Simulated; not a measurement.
# Birefringence of PNH₆O₄

PNH₆O₄ (space group I4̄2d, No. 122); a = 7.499 Å and c = 7.548 Å. The response was computed with LDA, from independent transitions between the bands, on a mesh of 4 × 4 × 4 k-points with the bands interpolated in between.

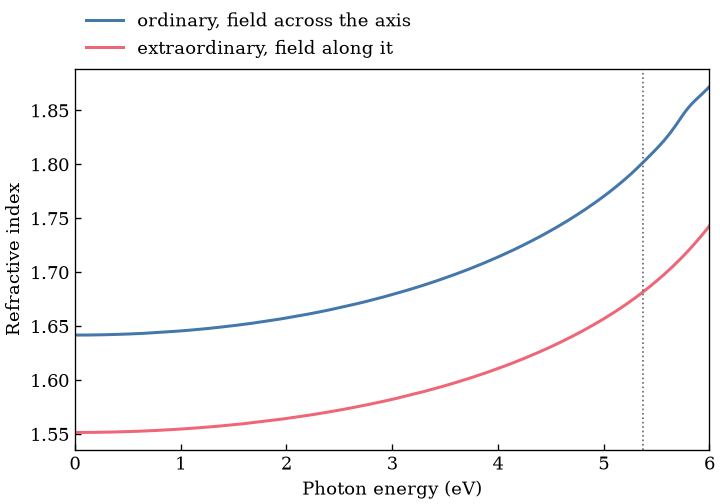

```
photon energy (eV)  ordinary  extraordinary  difference
                 0     1.642          1.551      −0.091
                 1     1.645          1.555      −0.090
                 2     1.657          1.564      −0.093
                 3     1.679          1.582      −0.097
                 4     1.714          1.611      −0.103
```

In this calculation the crystal is optically negative below the gap: light polarised along the optic axis sees the lower index, and the difference far below the gap is −0.091. At 5.3 eV, just below the smallest vertical gap of 5.37 eV, it is −0.119. The dotted line marks that gap. The run leaves out local fields, which act differently on the two directions, so the difference may come out otherwise with them.

Excitons, which would raise the index near the gap, are left out. LDA as a rule gives too small a gap, and with it too large a refractive index. The structure is taken as given: this run doesn't tell whether it is the form that the compound takes at room conditions.

Cost of the run (SCF, optical response and bands, LDA, PH6NO4, 24 atoms, k-mesh 4×4×4, cutoff 420 eV, dense mesh 4×4×4): 28 s of wall time on 8 threads of Arm Neoverse V2, shared host.
